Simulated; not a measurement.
# TiAl: normal modes and further scans

This session takes TiAl and sets out to compute the harmonic modes and trace the energy along mode 4.

Program: an electronic-structure code. Level of theory: DFT PBE, scalar-relativistic, plane waves, PAW. These are calculated values, not measurements.

4 further runs of the same task are left out: 2 that didn't finish, 2 set aside as unsound or not needed.

### Step 1. The system as given

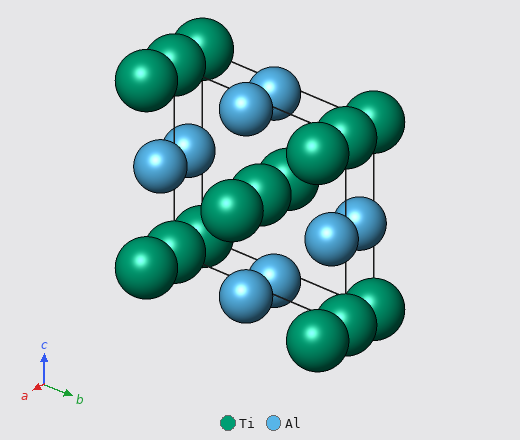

Start, viewed slightly off an axis; titanium teal, aluminium blue. 2×1×1 cells are drawn. Atoms on the faces are drawn again on the opposite ones.

Structure file:

```cif
data_structure
_symmetry_space_group_name_H-M 'P4/mmm'
_symmetry_Int_Tables_number 123
_cell_length_a 2.8221
_cell_length_b 2.8221
_cell_length_c 4.0768
_cell_angle_alpha 90.000
_cell_angle_beta 90.000
_cell_angle_gamma 90.000
_cell_volume 32.47
loop_
_atom_site_label
_atom_site_type_symbol
_atom_site_symmetry_multiplicity
_atom_site_Wyckoff_symbol
_atom_site_fract_x
_atom_site_fract_y
_atom_site_fract_z
_atom_site_occupancy
Ti1 Ti 1 a 0.00000 0.00000 0.00000 1
Al1 Al 1 d 0.50000 0.50000 0.50000 1
```

It is built from the cell relaxed beforehand with the same method (16.23 Å³/atom).

### Step 2. Zero of the scan

input.yaml reads:

```yaml
crystal:
  lattice:
    - [-2.8220914054, 0.0, 0.0]
    - [0.0, 2.8220914054, 4.076765125]
    - [0.0, 2.8220914054, -4.076765125]
  atoms:
    - { symbol: Ti, position: [1.0, 0.5, 0.5] }
    - { symbol: Ti, position: [1.0, 0.0, 0.0] }
    - { symbol: Al, position: [0.5, 0.5, 0.0] }
    - { symbol: Al, position: [0.5, 0.0, 0.5] }
basis:
  ecutwfc: 420
kpoints:
  mp_grid: { grid: [22, 14, 14] }
hamiltonian:
  xc: pbe
scf:
  occupations: { method: gaussian, width: 0.15 }
output:
  forces: true
  stress: true
  eigenvalues: true
```

Launch:

```console
$ dft run input.yaml --threads 2 --pin off --max-ram 5120MiB --backend cpu --events-out ev --progress --plain --runs-dir out
```

The log of the run, shortened:

```text
Warning: RAYON_NUM_THREADS=2 ignored (pool sized by the plan → 2); use --threads N
[...]
Pseudopotentials: kind: paw
Pseudopotential: Ti, paw, valence charge 12, recommended cutoff 420 eV (normal), Ti.paw
Pseudopotential: Al, paw, valence charge 3, recommended cutoff 420 eV (normal), Al.paw
Functional definition: PBE
[...]
Crystal: 4 atoms, lattice volume = 64.936 Å³
Basis set: ecut = 420 eV, 1289 PW (Γ), exchange–correlation on 40×72×72 points (8 copies of the dense FFT grid, shifted against one another)
Bands: 19, of which v1, the nominal top of the filled ones, is band 15 counted from 1 (14 counted from 0)
Symmetry: 16 space group operations
Space group: P4/mmm (ITA 123), of the structure as read, at distance tolerance 4.0e-5 Å
k-points: 684 of 4312
[...]
SCF iter   1: F=—  HF=-6075.980380 eV  |F-HF|=—  |Δ(HF+E_count)|=         —  Δρ=3.58e-3  dr2=6.62e-3  ethr=1.77e-3  ⟨swp⟩=5.3  Hψ=60935  notcnv=0
[...]
SCF iter   6: F=-6075.979666 eV  HF=-6075.979666 eV  |F-HF|=2.35e-9  |Δ(HF+E_count)|=   2.19e-8  Δρ=2.77e-6  dr2=4.69e-9  ethr=3.08e-10  ⟨swp⟩=2.5  Hψ=45254  notcnv=0
the search or the solves at the SCF's close seem to have found levels that the self-consistency loop had missed (the run counts 2). By its estimate they hold under 1e-12 electrons; where the run keeps them, the occupations were computed again with them
[...]
SCF converged after 6 iterations
Free energy (F): -6075.979666 eV
[...]
E sigma→0 (E₀):  -6075.958895 eV
Entropy (-TS):   -0.041542 eV (-10.386 meV/atom)
Fermi energy:    10.977107 eV
[...]
--- Forces (eV/Å), atoms counted from 1 ---
  atom   1  Ti     0.00000000     0.00000000    -0.00000000
  atom   2  Ti     0.00000000    -0.00000000    -0.00000000
  atom   3  Al    -0.00000000     0.00000000     0.00000000
  atom   4  Al    -0.00000000     0.00000000     0.00000000
[...]
--- Stress (GPa, compression-positive) ---
        0.068590       0.000000       0.000000
        0.000000       0.061284       0.000000
        0.000000       0.000000      -0.037383
  P = ⅓ Tr σ = 0.0308 GPa (0.308 kbar)
--- Band table (eV; the first three rows and the last of 684) ---
  k-point 0: bands = ["-45.6283", "-45.5692", "-22.0668", "-22.0295", "-21.9836", "-21.5915", "-21.5912", "-21.5485", "1.9371", "6.0586", "8.0325", "9.1021", "9.7751", "9.8218", "10.1262", "10.5816", "12.3354", "12.7678", "13.1348"]
[...]
```

Wall time 70 s (2 threads of Intel Xeon at 2.50GHz (Skylake/Cascade Lake), shared host); peak memory 0.9 GiB.

The cell is repeated 2 times, 4 atoms in all. Reference values: F = -6075.9797 eV; pressure 0.03 GPa; largest force 0.000 eV/Å; gap on the mesh none (metal).

### Step 3. Changing settings: dispersion d3bjatm, dr2_threshold 1.0e-06

input.yaml: that of step 2 with these lines changed.

```diff
@@ -16,7 +16,9 @@
   xc: pbe
+  dispersion: d3bjatm
 scf:
   occupations: { method: gaussian, width: 0.15 }
+  convergence: { dr2_threshold: 1.0e-06 }
 output:
   forces: true
+  eigenvalues: true
   stress: true
-  eigenvalues: true
```

Launch:

```console
$ dft run input.yaml --threads 2 --pin off --max-ram 5120MiB --backend cpu --events-out ev --progress --plain --runs-dir out
```

The log of the run, shortened:

```text
Warning: scf.convergence.dr2_threshold = 1e-6 eV is looser than this run's default, which is 1e-7 eV or tighter. The error in the forces grows as the threshold's square root, so leave the key out unless less accurate forces are enough
Warning: output.stress: scf.convergence.dr2_threshold = 1e-6 eV is looser than the 4e-10 eV advised for a printed stress (1e-10 eV for each atom of the cell: 4). What an SCF threshold leaves in a stress goes as its square root, and in the free energy as the threshold itself, and one [...]
Warning: RAYON_NUM_THREADS=2 ignored (pool sized by the plan → 2); use --threads N
[...]
Pseudopotentials: kind: paw
Pseudopotential: Ti, paw, valence charge 12, recommended cutoff 420 eV (normal), Ti.paw
Pseudopotential: Al, paw, valence charge 3, recommended cutoff 420 eV (normal), Al.paw
Functional definition: PBE
[...]
Crystal: 4 atoms, lattice volume = 64.936 Å³
Basis set: ecut = 420 eV, 1289 PW (Γ), exchange–correlation on 40×72×72 points (8 copies of the dense FFT grid, shifted against one another)
Bands: 19, of which v1, the nominal top of the filled ones, is band 15 counted from 1 (14 counted from 0)
[...]
the search or the solves at the SCF's close seem to have found levels that the self-consistency loop had missed (the run counts 2). By its estimate they hold under 1e-12 electrons; where the run keeps them, the occupations were computed again with them
[...]
SCF converged after 6 iterations
Free energy (F): -6077.747989 eV
[...]
E sigma→0 (E₀):  -6077.727218 eV
Entropy (-TS):   -0.041542 eV (-10.386 meV/atom)
Fermi energy:    10.977107 eV
[...]
--- Forces (eV/Å), atoms counted from 1 ---
  atom   1  Ti     0.00000000    -0.00000000     0.00000000
  atom   2  Ti     0.00000000     0.00000000     0.00000000
  atom   3  Al    -0.00000000     0.00000000     0.00000000
  atom   4  Al    -0.00000000     0.00000000     0.00000000
[...]
--- Stress (GPa, compression-positive) ---
       -4.109680       0.000000       0.000000
        0.000000      -4.116985       0.000000
        0.000000       0.000000      -4.223255
  P = ⅓ Tr σ = -4.1500 GPa (-41.500 kbar)
--- Band table (eV; the first three rows and the last of 684) ---
  k-point 0: bands = ["-45.6283", "-45.5692", "-22.0668", "-22.0295", "-21.9836", "-21.5915", "-21.5912", "-21.5485", "1.9371", "6.0586", "8.0325", "9.1021", "9.7751", "9.8218", "10.1262", "10.5816", "12.3354", "12.7678", "13.1348"]
[...]
```

Wall time 69 s (2 threads of Intel Xeon at 2.50GHz (Skylake/Cascade Lake), shared host); peak memory 0.9 GiB.

| run | ending | energy change | pressure (GPa) | gap (eV) | force (eV/Å) | cycles | time |
| --- | --- | --- | --- | --- | --- | --- | --- |
| step 2 | converged | 0 | 0.0 | 0.00 | 0.00 | 6 | 70 s |
| variant | converged | -442.1 meV/atom (offset of the dispersion model) | -4.1 | 0.00 | 0.00 | 6 | 69 s |

Changing the dispersion term and convergence setting moves the energy by -442.1 meV/atom, and the pressure goes from 0.0 to -4.1 GPa. The dispersion term adds attraction between atoms and pulls the pressure down.

### Step 4. Harmonic modes of this cell

input.yaml: that of step 2 with these lines changed.

```diff
@@ -19,4 +19,8 @@
 output:
-  forces: true
-  stress: true
   eigenvalues: true
+phonons:
+  method: fd
+  supercell: [1, 1, 1]
+  amplitude: 0.02
+  eigenvectors: true
+  dielectric: false
```

Launch:

```console
$ dft run input.yaml --threads 2 --pin off --max-ram 5120MiB --backend cpu --events-out ev --progress --plain --runs-dir out
```

The log of the run, shortened:

```text
Warning: RAYON_NUM_THREADS=2 ignored (pool sized by the plan → 2); use --threads N
[...]
Pseudopotentials: kind: paw
Pseudopotential: Ti, paw, valence charge 12, recommended cutoff 420 eV (normal), Ti.paw
Pseudopotential: Al, paw, valence charge 3, recommended cutoff 420 eV (normal), Al.paw
Functional definition: PBE
[...]
Crystal: 4 atoms, lattice volume = 64.936 Å³
Basis set: ecut = 420 eV, 1289 PW (Γ), exchange–correlation on 40×72×72 points (8 copies of the dense FFT grid, shifted against one another)
Bands: 19, of which v1, the nominal top of the filled ones, is band 15 counted from 1 (14 counted from 0)
Symmetry: 16 space group operations
k-points: 684 of 4312
[...]
SCF iter   1: F=—  HF=-6075.980380 eV  |F-HF|=—  |Δ(HF+E_count)|=         —  Δρ=3.58e-3  dr2=6.62e-3  ethr=1.77e-3  ⟨swp⟩=5.3  Hψ=60935  notcnv=0
[...]
--- Band table (eV; the first three rows and the last of 684) ---
  k-point 0: bands = ["-45.6282", "-45.5692", "-22.0668", "-22.0295", "-21.9836", "-21.5915", "-21.5912", "-21.5485", "1.9370", "6.0586", "8.0325", "9.1021", "9.7751", "9.8218", "10.1262", "10.5816", "12.3354", "12.7678", "13.1348"]
[...]
--- Phonons: 4 displaced members + reference (amplitude 0.02 Å, Σ member SCF iterations 29) ---
  symmetry images taken by strict's conditions (phonons.symmetry_images: auto; settled by no image being taken that strict refuses)
  ASR residual: 1.768e-4 → 0.000e0 eV/Å²; symmetrization residual: 1.204e-3 eV/Å²
  largest component of a force at the reference: 1.9e-29 eV/Å
  ASR residual per site (eV/Å²): 1.77e-4 1.77e-4 1.61e-4 1.61e-4
  Γ frequencies (cm⁻¹): 0.00 0.00 0.00 152.28 161.38 212.80 218.42 261.87 262.01 298.73 317.14 324.41
  density of states and harmonic sums: on the 22×13×13 q-mesh, interpolated from the force constants of a 1×1×1 supercell (no non-analytic term)
  largest difference from the sums on the solved wave vectors: F 4.43e-1 eV, S 7.02e-4 and C_V 2.58e-4 eV/K
[...]
```

Wall time 8.4 min (2 threads of Intel Xeon at 2.50GHz (Skylake/Cascade Lake), shared host); peak memory 1.9 GiB.

The modes, lowest first (cm⁻¹, without the LO–TO term): 1: 0, 2: 0, 3: 0, 4: 152, 5: 161, 6: 213, 7: 218, 8: 262, 9: 262, 10: 299, 11: 317, 12: 324. The cell doubles the primitive one, so its zone centre also holds the primitive cell's point q = (0, 1/2, 1/2). Three modes near zero are the rigid translations.

### Step 5. The scan: a frozen normal mode

Mode 4 of the phonon run on this cell, counted from the lowest, is frozen in: each atom moves by x times its row below, so x is the largest displacement.

```
atom     ux      uy      uz
 Ti1  0.000   0.000   1.000
 Ti2  0.000   0.000  -1.000
 Al3  0.000  -0.785   0.000
 Al4  0.000   0.785   0.000
```

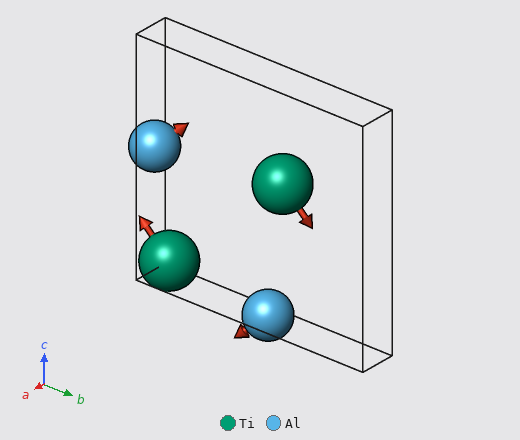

The mode's pattern as arrows, enlarged. Each atom of the cell is drawn once.

### Step 6. x = -0.200 Å

input.yaml reads:

```yaml
crystal:
  lattice:
    - [-2.8220914054, 0.0, 0.0]
    - [0.0, 2.8220914054, 4.076765125]
    - [0.0, 2.8220914054, -4.076765125]
  atoms:
    - { symbol: Ti, position: [1.0, 0.4754707478, 0.5245292522] }
    - { symbol: Ti, position: [1.0, 0.0245292522, -0.0245292522] }
    - { symbol: Al, position: [0.5, 0.52780899, 0.02780899] }
    - { symbol: Al, position: [0.5, -0.02780899, 0.47219101] }
basis:
  ecutwfc: 420
kpoints:
  mp_grid: { grid: [22, 14, 14] }
hamiltonian:
  xc: pbe
scf:
  occupations: { method: gaussian, width: 0.15 }
output:
  forces: true
  stress: true
  eigenvalues: true
```

Launch:

```console
$ dft run input.yaml --threads 2 --pin off --max-ram 5120MiB --backend cpu --events-out ev --progress --plain --runs-dir out
```

The log of the run, shortened:

```text
Warning: RAYON_NUM_THREADS=2 ignored (pool sized by the plan → 2); use --threads N
[...]
Pseudopotentials: kind: paw
Pseudopotential: Ti, paw, valence charge 12, recommended cutoff 420 eV (normal), Ti.paw
Pseudopotential: Al, paw, valence charge 3, recommended cutoff 420 eV (normal), Al.paw
Functional definition: PBE
[...]
Crystal: 4 atoms, lattice volume = 64.936 Å³
Basis set: ecut = 420 eV, 1289 PW (Γ), exchange–correlation on 40×72×72 points (8 copies of the dense FFT grid, shifted against one another)
Bands: 19, of which v1, the nominal top of the filled ones, is band 15 counted from 1 (14 counted from 0)
Symmetry: 8 space group operations
Space group: Cmmm (ITA 65), of the structure as read, at distance tolerance 4.0e-5 Å
k-points: 684 of 4312
[...]
SCF iter   1: F=—  HF=-6075.733729 eV  |F-HF|=—  |Δ(HF+E_count)|=         —  Δρ=2.78e-3  dr2=3.94e-3  ethr=1.77e-3  ⟨swp⟩=5.3  Hψ=61326  notcnv=0
[...]
SCF converged after 6 iterations
Free energy (F): -6075.733493 eV
[...]
E sigma→0 (E₀):  -6075.712398 eV
Entropy (-TS):   -0.042190 eV (-10.548 meV/atom)
Fermi energy:    10.967529 eV
[...]
--- Forces (eV/Å), atoms counted from 1 ---
  atom   1  Ti     0.00000000     0.00000000     0.84015563
  atom   2  Ti     0.00000000     0.00000000    -0.84015563
  atom   3  Al     0.00000000    -0.63853649     0.00000000
  atom   4  Al     0.00000000     0.63853649     0.00000000
[...]
--- Stress (GPa, compression-positive) ---
       -1.359111       0.000000       0.000000
        0.000000       7.293566       0.000000
        0.000000       0.000000      -2.972944
  P = ⅓ Tr σ = 0.9872 GPa (9.872 kbar)
--- Band table (eV; the first three rows and the last of 684) ---
  k-point 0: bands = ["-45.6572", "-45.6038", "-22.0948", "-22.0190", "-21.9971", "-21.6707", "-21.6249", "-21.5858", "1.8928", "6.1211", "7.9864", "9.2256", "9.5743", "9.8213", "10.1759", "10.2068", "12.7754", "12.9589", "13.1225"]
[...]
```

It took 77 s on 2 threads of Intel Xeon at 2.50GHz (Skylake/Cascade Lake), shared host; peak memory 0.9 GiB.

### Step 7. Point x = 0.150 Å

input.yaml reads:

```yaml
crystal:
  lattice:
    - [-2.8220914054, 0.0, 0.0]
    - [0.0, 2.8220914054, 4.076765125]
    - [0.0, 2.8220914054, -4.076765125]
  atoms:
    - { symbol: Ti, position: [1.0, 0.5183969392, 0.4816030608] }
    - { symbol: Ti, position: [1.0, -0.0183969392, 0.0183969392] }
    - { symbol: Al, position: [0.5, 0.4791432575, -0.0208567425] }
    - { symbol: Al, position: [0.5, 0.0208567425, 0.5208567425] }
basis:
  ecutwfc: 420
kpoints:
  mp_grid: { grid: [22, 14, 14] }
hamiltonian:
  xc: pbe
scf:
  occupations: { method: gaussian, width: 0.15 }
output:
  forces: true
  stress: true
  eigenvalues: true
```

Launch:

```console
$ dft run input.yaml --threads 2 --pin off --max-ram 5120MiB --backend cpu --events-out ev --progress --plain --runs-dir out
```

The log of the run, shortened:

```text
[...]
SCF converged after 6 iterations
Free energy (F): -6075.846927 eV
[...]
E sigma→0 (E₀):  -6075.825803 eV
Entropy (-TS):   -0.042248 eV (-10.562 meV/atom)
Fermi energy:    10.970013 eV
[...]
--- Forces (eV/Å), atoms counted from 1 ---
  atom   1  Ti     0.00000000     0.00000000    -0.63557916
  atom   2  Ti     0.00000000     0.00000000     0.63557916
  atom   3  Al     0.00000000     0.38481114     0.00000000
  atom   4  Al     0.00000000    -0.38481114     0.00000000
[...]
--- Stress (GPa, compression-positive) ---
       -0.784969       0.000000       0.000000
        0.000000       4.067020       0.000000
        0.000000       0.000000      -1.709511
  P = ⅓ Tr σ = 0.5242 GPa (5.242 kbar)
--- Band table (eV; the first three rows and the last of 684) ---
  k-point 0: bands = ["-45.6437", "-45.5879", "-22.0836", "-22.0204", "-21.9880", "-21.6378", "-21.6097", "-21.5691", "1.9119", "6.0946", "8.0058", "9.1732", "9.6708", "9.8216", "10.1542", "10.3184", "12.7713", "12.8234", "13.0295"]
[...]
```

Wall time 63 s (2 threads of Intel Xeon at 2.50GHz (Skylake/Cascade Lake), shared host); peak memory 0.89 GiB.

### Step 8. At x = -0.100 Å

input.yaml reads:

```yaml
crystal:
  lattice:
    - [-2.8220914054, 0.0, 0.0]
    - [0.0, 2.8220914054, 4.076765125]
    - [0.0, 2.8220914054, -4.076765125]
  atoms:
    - { symbol: Ti, position: [1.0, 0.4877353739, 0.5122646261] }
    - { symbol: Ti, position: [1.0, 0.0122646261, -0.0122646261] }
    - { symbol: Al, position: [0.5, 0.513904495, 0.013904495] }
    - { symbol: Al, position: [0.5, -0.013904495, 0.486095505] }
basis:
  ecutwfc: 420
kpoints:
  mp_grid: { grid: [22, 14, 14] }
hamiltonian:
  xc: pbe
scf:
  occupations: { method: gaussian, width: 0.15 }
output:
  forces: true
  stress: true
  eigenvalues: true
```

Launch:

```console
$ dft run input.yaml --threads 2 --pin off --max-ram 5120MiB --backend cpu --events-out ev --progress --plain --runs-dir out
```

The log of the run, shortened:

```text
Warning: RAYON_NUM_THREADS=2 ignored (pool sized by the plan → 2); use --threads N
[...]
Pseudopotentials: kind: paw
Pseudopotential: Ti, paw, valence charge 12, recommended cutoff 420 eV (normal), Ti.paw
Pseudopotential: Al, paw, valence charge 3, recommended cutoff 420 eV (normal), Al.paw
Functional definition: PBE
[...]
Crystal: 4 atoms, lattice volume = 64.936 Å³
Basis set: ecut = 420 eV, 1289 PW (Γ), exchange–correlation on 40×72×72 points (8 copies of the dense FFT grid, shifted against one another)
Bands: 19, of which v1, the nominal top of the filled ones, is band 15 counted from 1 (14 counted from 0)
Symmetry: 8 space group operations
Space group: Cmmm (ITA 65), of the structure as read, at distance tolerance 4.0e-5 Å
k-points: 684 of 4312
[...]
SCF iter   1: F=—  HF=-6075.923108 eV  |F-HF|=—  |Δ(HF+E_count)|=         —  Δρ=3.37e-3  dr2=5.77e-3  ethr=1.77e-3  ⟨swp⟩=5.3  Hψ=60925  notcnv=0
[...]
SCF converged after 6 iterations
Free energy (F): -6075.922768 eV
[...]
E sigma→0 (E₀):  -6075.901846 eV
Entropy (-TS):   -0.041844 eV (-10.461 meV/atom)
Fermi energy:    10.973174 eV
[...]
--- Forces (eV/Å), atoms counted from 1 ---
  atom   1  Ti     0.00000000     0.00000000     0.41936908
  atom   2  Ti     0.00000000     0.00000000    -0.41936908
  atom   3  Al     0.00000000    -0.21375290     0.00000000
  atom   4  Al     0.00000000     0.21375290     0.00000000
[...]
--- Stress (GPa, compression-positive) ---
       -0.330318       0.000000       0.000000
        0.000000       1.805500       0.000000
        0.000000       0.000000      -0.773122
  P = ⅓ Tr σ = 0.2340 GPa (2.340 kbar)
--- Band table (eV; the first three rows and the last of 684) ---
  k-point 0: bands = ["-45.6347", "-45.5771", "-22.0747", "-22.0241", "-21.9842", "-21.6128", "-21.5990", "-21.5573", "1.9258", "6.0748", "8.0204", "9.1343", "9.7322", "9.8216", "10.1386", "10.4410", "12.5732", "12.7691", "13.0860"]
[...]
```

Wall time 66 s (2 threads of Intel Xeon at 2.50GHz (Skylake/Cascade Lake), shared host); peak memory 0.9 GiB.

### Step 9. Point x = 0.050 Å

input.yaml reads:

```yaml
crystal:
  lattice:
    - [-2.8220914054, 0.0, 0.0]
    - [0.0, 2.8220914054, 4.076765125]
    - [0.0, 2.8220914054, -4.076765125]
  atoms:
    - { symbol: Ti, position: [1.0, 0.5061323131, 0.4938676869] }
    - { symbol: Ti, position: [1.0, -0.0061323131, 0.0061323131] }
    - { symbol: Al, position: [0.5, 0.4930477525, -0.0069522475] }
    - { symbol: Al, position: [0.5, 0.0069522475, 0.5069522475] }
basis:
  ecutwfc: 420
kpoints:
  mp_grid: { grid: [22, 14, 14] }
hamiltonian:
  xc: pbe
scf:
  occupations: { method: gaussian, width: 0.15 }
output:
  forces: true
  stress: true
  eigenvalues: true
```

Launch:

```console
$ dft run input.yaml --threads 2 --pin off --max-ram 5120MiB --backend cpu --events-out ev --progress --plain --runs-dir out
```

The log of the run, shortened:

```text
Warning: RAYON_NUM_THREADS=2 ignored (pool sized by the plan → 2); use --threads N
[...]
Pseudopotentials: kind: paw
Pseudopotential: Ti, paw, valence charge 12, recommended cutoff 420 eV (normal), Ti.paw
Pseudopotential: Al, paw, valence charge 3, recommended cutoff 420 eV (normal), Al.paw
Functional definition: PBE
[...]
Crystal: 4 atoms, lattice volume = 64.936 Å³
Basis set: ecut = 420 eV, 1289 PW (Γ), exchange–correlation on 40×72×72 points (8 copies of the dense FFT grid, shifted against one another)
Bands: 19, of which v1, the nominal top of the filled ones, is band 15 counted from 1 (14 counted from 0)
Symmetry: 8 space group operations
Space group: Cmmm (ITA 65), of the structure as read, at distance tolerance 4.0e-5 Å
k-points: 684 of 4312
[...]
SCF iter   1: F=—  HF=-6075.966367 eV  |F-HF|=—  |Δ(HF+E_count)|=         —  Δρ=3.53e-3  dr2=6.40e-3  ethr=1.77e-3  ⟨swp⟩=5.3  Hψ=60869  notcnv=0
[...]
SCF converged after 6 iterations
Free energy (F): -6075.965801 eV
[...]
E sigma→0 (E₀):  -6075.945000 eV
Entropy (-TS):   -0.041602 eV (-10.400 meV/atom)
Fermi energy:    10.975946 eV
[...]
--- Forces (eV/Å), atoms counted from 1 ---
  atom   1  Ti     0.00000000     0.00000000    -0.20581592
  atom   2  Ti     0.00000000     0.00000000     0.20581592
  atom   3  Al     0.00000000     0.09431090     0.00000000
  atom   4  Al     0.00000000    -0.09431090     0.00000000
[...]
--- Stress (GPa, compression-positive) ---
       -0.035076       0.000000       0.000000
        0.000000       0.489976       0.000000
        0.000000       0.000000      -0.217948
  P = ⅓ Tr σ = 0.0790 GPa (0.790 kbar)
--- Band table (eV; the first three rows and the last of 684) ---
  k-point 0: bands = ["-45.6298", "-45.5711", "-22.0689", "-22.0279", "-21.9835", "-21.5970", "-21.5931", "-21.5506", "1.9342", "6.0627", "8.0295", "9.1102", "9.7649", "9.8217", "10.1293", "10.5416", "12.3992", "12.7681", "13.1223"]
[...]
```

Run time: 66 s. Hardware: 2 threads of Intel Xeon at 2.50GHz (Skylake/Cascade Lake), shared host; peak memory 0.89 GiB.

(Part 1 of 2 ends here.)
